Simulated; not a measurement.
# C$_{2}$H$_{5}$ClOSi: single-point calculation

C$_{2}$H$_{5}$ClOSi, computed with RKS B97/x2c-TZVPPall.

Some settings of this run were made unusual or wrong on purpose. The geometry comes from this level: PBE0-D4/def2-TZVP.

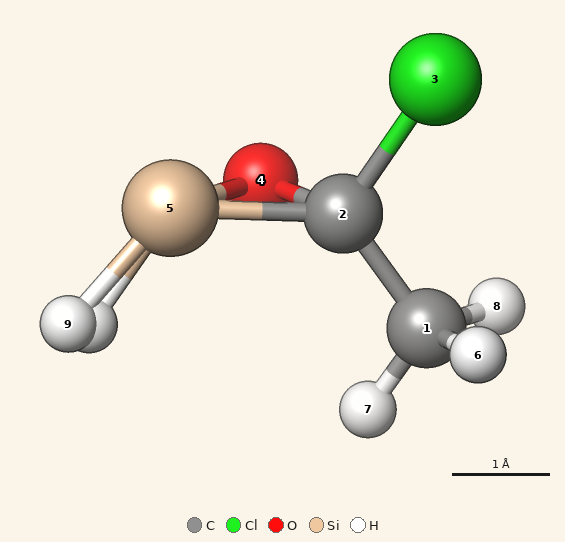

Figure 1. The input geometry (ball-and-stick view, seen on its broad side; atoms are numbered from 1 in the order of the input).

**The input**
```yaml
crystal:
  periodic: [false, false, false]
  atoms:
    - {symbol: C, position_ang: [-0.995193, -0.993747, 0.067052]}
    - {symbol: C, position_ang: [0.253370, -0.215692, 0.334648]}
    - {symbol: Cl, position_ang: [1.018362, -0.726127, 1.863298]}
    - {symbol: O, position_ang: [1.190439, -0.203105, -0.754588]}
    - {symbol: Si, position_ang: [0.768961, 1.373436, -0.376516]}
    - {symbol: H, position_ang: [-1.707450, -0.865288, 0.882195]}
    - {symbol: H, position_ang: [-1.454128, -0.654877, -0.863878]}
    - {symbol: H, position_ang: [-0.755350, -2.056533, -0.027264]}
    - {symbol: H, position_ang: [-0.033702, 2.383055, -1.346478]}
    - {symbol: H, position_ang: [-0.033702, 2.083055, -1.396478]}
basis:
  gaussian: {orbitals: x2c-TZVPPall}
hamiltonian: {xc: {name: B97}}
accuracy: high
```

Launch command:
```bash
dft run in.yaml --threads 4 --pin off --events-out ev --progress --plain --max-ram 10444MiB
```

**Output**
```
Functional definition: B97
  name "B97"
  cite "Becke, J. Chem. Phys. 107, 8554 (1997) doi:10.1063/1.475007"
  parameter cx = 0.1943
  parameter cx0 = 0.8094
  parameter cx1 = 0.5073
  parameter cx2 = 0.7481
  parameter css0 = 0.1737
  parameter css1 = 2.3487
  parameter css2 = -2.4868
  parameter cos0 = 0.9454
  parameter cos1 = 0.7471
  parameter cos2 = -4.5961
  exchange = spin_sum(e_x_unif_s*poly(b97_u_x, cx0, cx1, cx2)) + cx*exact_x
  correlation = spin_sum(e_c_pw_same_spin*poly(b97_u_same, css0, css1, css2))
      + integral(e_c_pw_opposite_spin*poly(b97_u_opposite, cos0, cos1, cos2))
4194 factors; integrals over basis functions are off by at most 1.4e-8 eV
mean field evaluation 1: about -24631.3223 eV, gradient 6.8e1 eV
mean field evaluation 2: about -24594.4289 eV, gradient 1.4e2 eV
mean field evaluation 4: about -24640.9638 eV, gradient 1.2e1 eV
mean field evaluation 8: about -24641.4168 eV, gradient 1.4e0 eV
mean field evaluation 16: about -24641.4211 eV, gradient 6.6e-4 eV
mean field -24641.42108480 eV, -905.5555223114 hartree, gradient 6.6e-8 eV, S^2 0.000000; 0 other end points of the search recorded, 0 dependent functions left out
reference -24641.42108706 eV, -905.5555223943 hartree; 28, 28 occupied and 219, 219 virtual orbitals, 4194 factors
Total energy: -24641.42108706 eV, -905.5555223943 hartree
Relativity: scalar
```

**Outcome**

| quantity | value |
| --- | --- |
| outcome | converged |
| total energy | −24641.4211 eV |
| SCF solution under orbital rotations | stable |
| hardware | 4 threads of Arm Neoverse V1, 23 GiB of memory available, shared host |
| wall time | 28 s (CPU time 1.8 min) |
| peak memory | 2 GiB |

**What went wrong**

The input was spoiled on purpose: two atoms are placed far too close. The run converged all the same; its numbers are those of the faulty input and shouldn't be used.
